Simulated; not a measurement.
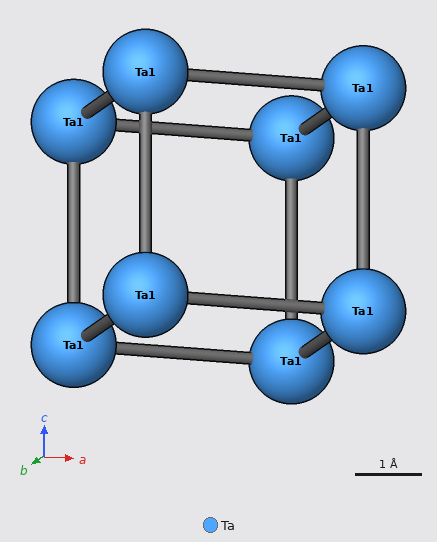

**Figure 1.** The input geometry (ball-and-stick view of the cell of the calculation, seen at an oblique angle; atoms are numbered from 1 in the order of the input). An atom can appear more than once, as a periodic image.

**Geometry relaxation, with input and output: Ta (part 1 of 2)**

- system: Ta (Pm-3m, 1 atom in the cell)
- method: DFT PBEsol, scalar-relativistic, plane waves, PAW, no spin polarisation

The structure was made by swapping elements on the sites of another compound; it need not be a known phase. It belongs to a series of runs on one base structure; here: Sb -> Ta on all its sites, cell and atoms relaxed. Figures and captions count atoms from 1; the log counts them from 0 in places.

## Output
```
Engine: dft, aarch64-unknown-linux-gnu
Pseudopotentials: kind: paw
Pseudopotential: Ta, paw, valence charge 13, recommended cutoff 420 eV (normal), Ta.paw
Functional definition: PBEsol
  exchange = pbesol_x
  correlation = pbesol_c
Crystal: 1 atoms, lattice volume = 43.487 Å³
Basis set: ecut = 420 eV, 847 PW (Γ), exchange–correlation on 48×48×48 points (8 copies of the dense FFT grid, shifted against one another)
Bands: 11, of which v1, the nominal top of the filled ones, is band 7 counted from 1 (6 counted from 0)
Symmetry: 48 space group operations
Space group: Pm-3m (ITA 221), of the structure as read, at distance tolerance 3.5e-5 Å
k-points: 20 of 216
Non-local potential: Ta, projectors of the file, l = 0: 3, l = 1: 2, l = 2: 2, l = 3: 1
PAW form: soft (Blöchl's): semilocal exchange-correlation on the pseudo side does not see the compensation charge
PAW frozen core: Ta, regenerated for the run's functional, and the local potential with it (the file was generated under x = pbe(κ = 0.804, μ = 0.2195149727645171), c = pbe(β = 0.06672455060314922))
PAW one-centre angular grid: Ta, 590 points (default); XC on 64 Gauss nodes
Initial density: superposition of atomic densities (neutral atoms: chi_scale 0, normalization atom), corrected by the library's trained network
Initial wavefunctions: pseudopotential atomic-orbital guess
Functional: x = pbesol(κ = 0.804, μ = 0.12345679012345678), c = pbesol(β = 0.046)
SCF iter   1: F=—  HF=-9801.827038 eV  |F-HF|=—  |Δ(HF+E_count)|=         —  Δρ=2.27e-3  dr2=2.85e-3  ethr=1.77e-3  ⟨swp⟩=5.0  Hψ=1244  notcnv=0
preconditioner: auto → none  [insulator: Δε(μ)=0.103 eV  Ē_g=3.246 eV  σ=0.100 eV  W_gap=0.53  n_scr=6 (ndim 8)  ℏωp=12.6 eV  f_vac=0.000  D(μ)=3.08/eV (n_scr^D=32)  ε∞_Penn≈16.1]
SCF iter   2: F=—  HF=-9801.827327 eV  |F-HF|=—  |Δ(HF+E_count)|=   2.90e-4  Δρ=1.02e-3  dr2=2.38e-4  ethr=2.19e-5  ⟨swp⟩=1.6  Hψ=404  notcnv=0
SCF iter   3: F=—  HF=-9801.827427 eV  |F-HF|=—  |Δ(HF+E_count)|=   9.99e-5  Δρ=4.40e-4  dr2=5.29e-5  ethr=1.83e-6  ⟨swp⟩=2.9  Hψ=347  notcnv=0
SCF iter   4: F=—  HF=-9801.827490 eV  |F-HF|=—  |Δ(HF+E_count)|=   6.23e-5  Δρ=4.95e-5  dr2=5.45e-7  ethr=4.07e-7  ⟨swp⟩=2.1  Hψ=252  notcnv=0
iter 5 did not close the SCF: its close was put off for the readings that it lacked (scf_convergence_deferred on its scf_iter line)
SCF iter   5: F=-9801.827490 eV  HF=-9801.827490 eV  |F-HF|=4.67e-10  |Δ(HF+E_count)|=   4.15e-7  Δρ=4.06e-6  dr2=2.84e-9  ethr=4.19e-9  ⟨swp⟩=2.0  Hψ=266  notcnv=0
SCF iter   6: F=-9801.827490 eV  HF=-9801.827490 eV  |F-HF|=2.18e-11  |Δ(HF+E_count)|=  3.27e-11  Δρ=3.79e-7  dr2=3.17e-11  ethr=2.18e-11  ⟨swp⟩=2.0  Hψ=711  notcnv=0
SCF 1 converged in 6 iterations: F = -9801.827490 eV  dr2 = 3.17e-11
  greatest PAW one-centre occupation: 1.000 electrons in one spin orbital (limit 2), on the Ta atom at site 0 (counted from 0), in its partial waves of l = 0
relax step   1: F+E_penalty+E_count = -9801.82748997 eV  Δ(F+E_penalty+E_count) = +0.000e0 eV  max|allowed force component| = 0.000e0 eV/Å  Δτ_max = 0.0000 Å  P = -24.244 GPa  Ω = 43.487 Å³  (6 SCF iters, dr2 threshold 1.00e-7 eV, accepted)
Crystal: 1 atoms, lattice volume = 37.432 Å³
Basis set: ecut = 420 eV, 739 PW (Γ), exchange–correlation on 48×48×48 points (8 copies of the dense FFT grid, shifted against one another)
Initial density: handed on by an earlier stage of this run
Initial wavefunctions: those handed on with the density
iter 1 solved again at ethr=3.65e-5 eV; its pass at ethr=3.10e-3 eV (dr2=4.74e-3 eV) is discarded
SCF iter   1: F=—  HF=-9802.803922 eV  |F-HF|=—  |Δ(HF+E_count)|=         —  Δρ=4.00e-3  dr2=5.13e-3  ethr=3.65e-5  ⟨swp⟩=1.0  Hψ=1571  notcnv=0
preconditioner: auto → none  [metal: Δε(μ)=0.054 eV  Ē_g=3.854 eV  σ=0.100 eV  W_gap=0.29  n_scr=6 (ndim 8)  ℏωp=13.6 eV  f_vac=0.000  D(μ)=3.26/eV (n_scr^D=32)]
SCF iter   2: F=—  HF=-9802.803596 eV  |F-HF|=—  |Δ(HF+E_count)|=   3.27e-4  Δρ=2.02e-3  dr2=7.98e-4  ethr=3.65e-5  ⟨swp⟩=2.4  Hψ=288  notcnv=0
SCF iter   3: F=—  HF=-9802.803731 eV  |F-HF|=—  |Δ(HF+E_count)|=   1.36e-4  Δρ=7.95e-4  dr2=1.40e-4  ethr=6.14e-6  ⟨swp⟩=1.7  Hψ=256  notcnv=0
SCF iter   4: F=—  HF=-9802.803761 eV  |F-HF|=—  |Δ(HF+E_count)|=   3.01e-5  Δρ=3.03e-5  dr2=1.09e-7  ethr=1.08e-6  ⟨swp⟩=1.5  Hψ=240  notcnv=0
SCF iter   5: F=—  HF=-9802.803771 eV  |F-HF|=—  |Δ(HF+E_count)|=   9.46e-6  Δρ=5.08e-6  dr2=3.57e-9  ethr=7.69e-10  ⟨swp⟩=5.7  Hψ=1073  notcnv=0
SCF iter   6: F=-9802.803771 eV  HF=-9802.803771 eV  |F-HF|=9.09e-12  |Δ(HF+E_count)|=  6.40e-10  Δρ=6.39e-7  dr2=4.73e-11  ethr=2.75e-11  ⟨swp⟩=1.1  Hψ=672  notcnv=0
SCF 2 converged in 6 iterations: F = -9802.803771 eV  dr2 = 4.73e-11
relax step   2: F+E_penalty+E_count = -9802.80377077 eV  Δ(F+E_penalty+E_count) = -9.763e-1 eV  max|allowed force component| = 0.000e0 eV/Å  Δτ_max = 0.0000 Å  P = -27.261 GPa  Ω = 37.432 Å³  energy of the carried Pulay correction = +5.834e-4 eV  (6 SCF iters, dr2 threshold 1.00e-7 eV, accepted)
Crystal: 1 atoms, lattice volume = 31.967 Å³
Basis set: ecut = 420 eV, 619 PW (Γ), exchange–correlation on 48×48×48 points (8 copies of the dense FFT grid, shifted against one another)
iter 1 solved again at ethr=1.51e-5 eV; its pass at ethr=3.10e-3 eV (dr2=1.97e-3 eV) is discarded
SCF iter   1: F=—  HF=-9803.761564 eV  |F-HF|=—  |Δ(HF+E_count)|=         —  Δρ=3.61e-3  dr2=2.10e-3  ethr=1.51e-5  ⟨swp⟩=2.3  Hψ=1693  notcnv=0
preconditioner: auto → none  [metal: Δε(μ)=0.035 eV  Ē_g=4.580 eV  σ=0.100 eV  W_gap=0.19  n_scr=6 (ndim 8)  ℏωp=14.7 eV  f_vac=0.000  D(μ)=3.40/eV (n_scr^D=32)]
SCF iter   2: F=—  HF=-9803.761973 eV  |F-HF|=—  |Δ(HF+E_count)|=   4.09e-4  Δρ=1.87e-3  dr2=5.15e-4  ethr=1.51e-5  ⟨swp⟩=1.2  Hψ=231  notcnv=0
SCF iter   3: F=—  HF=-9803.762179 eV  |F-HF|=—  |Δ(HF+E_count)|=   2.06e-4  Δρ=4.02e-4  dr2=8.81e-5  ethr=3.96e-6  ⟨swp⟩=2.5  Hψ=301  notcnv=0
SCF iter   4: F=—  HF=-9803.762144 eV  |F-HF|=—  |Δ(HF+E_count)|=   3.43e-5  Δρ=3.10e-5  dr2=1.76e-7  ethr=6.78e-7  ⟨swp⟩=2.7  Hψ=330  notcnv=0
SCF iter   5: F=-9803.762144 eV  HF=-9803.762144 eV  |F-HF|=8.78e-9  |Δ(HF+E_count)|=   3.54e-8  Δρ=5.79e-6  dr2=1.17e-8  ethr=7.69e-10  ⟨swp⟩=5.4  Hψ=1070  notcnv=0
SCF 3 converged in 5 iterations: F = -9803.762144 eV  dr2 = 1.17e-8
relax step   3: F+E_penalty+E_count = -9803.76214435 eV  Δ(F+E_penalty+E_count) = -9.584e-1 eV  max|allowed force component| = 0.000e0 eV/Å  Δτ_max = 0.0000 Å  P = -28.484 GPa  Ω = 31.967 Å³  energy of the carried Pulay correction = +1.191e-3 eV  (5 SCF iters, dr2 threshold 1.00e-7 eV, accepted)
Crystal: 1 atoms, lattice volume = 27.062 Å³
Basis set: ecut = 420 eV, 515 PW (Γ), exchange–correlation on 48×48×48 points (8 copies of the dense FFT grid, shifted against one another)
iter 1 solved again at ethr=1.45e-5 eV; its pass at ethr=3.10e-3 eV (dr2=1.89e-3 eV) is discarded
SCF iter   1: F=—  HF=-9804.610660 eV  |F-HF|=—  |Δ(HF+E_count)|=         —  Δρ=3.60e-3  dr2=1.72e-3  ethr=1.45e-5  ⟨swp⟩=2.4  Hψ=1706  notcnv=0
preconditioner: auto → none  [metal: Δε(μ)=0.033 eV  Ē_g=5.464 eV  σ=0.100 eV  W_gap=0.18  n_scr=6 (ndim 8)  ℏωp=16.0 eV  f_vac=0.000  D(μ)=2.94/eV (n_scr^D=32)]
SCF iter   2: F=—  HF=-9804.611115 eV  |F-HF|=—  |Δ(HF+E_count)|=   4.55e-4  Δρ=1.70e-3  dr2=2.87e-4  ethr=1.32e-5  ⟨swp⟩=2.0  Hψ=264  notcnv=0
SCF iter   3: F=—  HF=-9804.611337 eV  |F-HF|=—  |Δ(HF+E_count)|=   2.22e-4  Δρ=4.40e-4  dr2=3.72e-5  ethr=2.21e-6  ⟨swp⟩=2.1  Hψ=309  notcnv=0
SCF iter   4: F=—  HF=-9804.611339 eV  |F-HF|=—  |Δ(HF+E_count)|=   2.16e-6  Δρ=2.18e-5  dr2=7.90e-8  ethr=7.69e-10  ⟨swp⟩=5.0  Hψ=1305  notcnv=0
SCF iter   5: F=-9804.611339 eV  HF=-9804.611339 eV  |F-HF|=1.41e-9  |Δ(HF+E_count)|=   2.40e-9  Δρ=2.73e-6  dr2=1.84e-9  ethr=6.07e-10  ⟨swp⟩=2.0  Hψ=787  notcnv=0
SCF 4 converged in 5 iterations: F = -9804.611339 eV  dr2 = 1.84e-9
relax step   4: F+E_penalty+E_count = -9804.61133936 eV  Δ(F+E_penalty+E_count) = -8.492e-1 eV  max|allowed force component| = 0.000e0 eV/Å  Δτ_max = 0.0000 Å  P = -26.076 GPa  Ω = 27.062 Å³  energy of the carried Pulay correction = +1.816e-3 eV  (5 SCF iters, dr2 threshold 1.00e-7 eV, accepted)
Crystal: 1 atoms, lattice volume = 22.580 Å³
Basis set: ecut = 420 eV, 461 PW (Γ), exchange–correlation on 48×48×48 points (8 copies of the dense FFT grid, shifted against one another)
iter 1 solved again at ethr=6.28e-5 eV; its pass at ethr=3.10e-3 eV (dr2=8.16e-3 eV) is discarded
SCF iter   1: F=—  HF=-9805.216259 eV  |F-HF|=—  |Δ(HF+E_count)|=         —  Δρ=6.55e-3  dr2=7.77e-3  ethr=6.28e-5  ⟨swp⟩=1.0  Hψ=1592  notcnv=0
preconditioner: auto → none  [insulator: Δε(μ)=0.113 eV  Ē_g=6.599 eV  σ=0.100 eV  W_gap=0.58  n_scr=6 (ndim 8)  ℏωp=17.5 eV  f_vac=0.000  D(μ)=2.10/eV (n_scr^D=26)  ε∞_Penn≈8.0]
SCF iter   2: F=—  HF=-9805.215428 eV  |F-HF|=—  |Δ(HF+E_count)|=   8.31e-4  Δρ=2.56e-3  dr2=6.72e-4  ethr=5.98e-5  ⟨swp⟩=2.1  Hψ=264  notcnv=0
SCF iter   3: F=—  HF=-9805.215702 eV  |F-HF|=—  |Δ(HF+E_count)|=   2.74e-4  Δρ=7.90e-4  dr2=6.16e-5  ethr=5.17e-6  ⟨swp⟩=1.0  Hψ=220  notcnv=0
SCF iter   4: F=—  HF=-9805.215731 eV  |F-HF|=—  |Δ(HF+E_count)|=   2.90e-5  Δρ=5.20e-5  dr2=3.65e-7  ethr=4.74e-7  ⟨swp⟩=1.4  Hψ=235  notcnv=0
SCF iter   5: F=-9805.215731 eV  HF=-9805.215731 eV  |F-HF|=9.82e-10  |Δ(HF+E_count)|=   1.80e-7  Δρ=6.45e-6  dr2=3.07e-9  ethr=7.69e-10  ⟨swp⟩=6.0  Hψ=1102  notcnv=0
SCF 5 converged in 5 iterations: F = -9805.215731 eV  dr2 = 3.07e-9
relax step   5: F+E_penalty+E_count = -9805.21573077 eV  Δ(F+E_penalty+E_count) = -6.044e-1 eV  max|allowed force component| = 0.000e0 eV/Å  Δτ_max = 0.0000 Å  P = -14.755 GPa  Ω = 22.580 Å³  energy of the carried Pulay correction = +2.467e-3 eV  (5 SCF iters, dr2 threshold 1.00e-7 eV, accepted)
Crystal: 1 atoms, lattice volume = 18.716 Å³
Basis set: ecut = 420 eV, 365 PW (Γ), exchange–correlation on 48×48×48 points (8 copies of the dense FFT grid, shifted against one another)
iter 1 solved again at ethr=1.25e-4 eV; its pass at ethr=3.10e-3 eV (dr2=1.63e-2 eV) is discarded
SCF iter   1: F=—  HF=-9805.289025 eV  |F-HF|=—  |Δ(HF+E_count)|=         —  Δρ=9.68e-3  dr2=1.59e-2  ethr=1.25e-4  ⟨swp⟩=1.0  Hψ=1606  notcnv=0
preconditioner: auto → none  [metal: Δε(μ)=0.087 eV  Ē_g=7.952 eV  σ=0.100 eV  W_gap=0.45  n_scr=6 (ndim 8)  ℏωp=19.2 eV  f_vac=0.000  D(μ)=1.84/eV (n_scr^D=26)]
SCF iter   2: F=—  HF=-9805.286045 eV  |F-HF|=—  |Δ(HF+E_count)|=   2.98e-3  Δρ=3.35e-3  dr2=1.10e-3  ethr=1.22e-4  ⟨swp⟩=2.0  Hψ=260  notcnv=0
SCF iter   3: F=—  HF=-9805.286402 eV  |F-HF|=—  |Δ(HF+E_count)|=   3.57e-4  Δρ=9.11e-4  dr2=6.69e-5  ethr=8.42e-6  ⟨swp⟩=1.0  Hψ=220  notcnv=0
SCF iter   4: F=—  HF=-9805.286458 eV  |F-HF|=—  |Δ(HF+E_count)|=   5.62e-5  Δρ=7.13e-5  dr2=3.52e-7  ethr=5.15e-7  ⟨swp⟩=1.6  Hψ=237  notcnv=0
SCF iter   5: F=-9805.286458 eV  HF=-9805.286458 eV  |F-HF|=1.87e-10  |Δ(HF+E_count)|=   5.82e-7  Δρ=5.57e-6  dr2=1.47e-9  ethr=7.69e-10  ⟨swp⟩=6.0  Hψ=1111  notcnv=0
SCF 6 converged in 5 iterations: F = -9805.286458 eV  dr2 = 1.47e-9
relax step   6: F+E_penalty+E_count = -9805.28645834 eV  Δ(F+E_penalty+E_count) = -7.073e-2 eV  max|allowed force component| = 0.000e0 eV/Å  Δτ_max = 0.0000 Å  P = +13.345 GPa  Ω = 18.716 Å³  energy of the carried Pulay correction = +3.097e-3 eV  (5 SCF iters, dr2 threshold 1.00e-7 eV, accepted)
Crystal: 1 atoms, lattice volume = 20.131 Å³
Basis set: ecut = 420 eV, 389 PW (Γ), exchange–correlation on 48×48×48 points (8 copies of the dense FFT grid, shifted against one another)
iter 1 solved again at ethr=2.71e-5 eV; its pass at ethr=3.10e-3 eV (dr2=3.53e-3 eV) is discarded
```

Run time: the PBEsol cell relaxation behind this took 5.6 s (wall time) on one thread of Arm Neoverse V1, with a peak memory of 0.27 GiB. Command: `dft run input.yaml --threads 1 --pin off --max-ram 2560MiB --backend cpu --events-out ev --progress --plain --runs-dir out`. The host was shared, so the time is rough. The program was a development build.
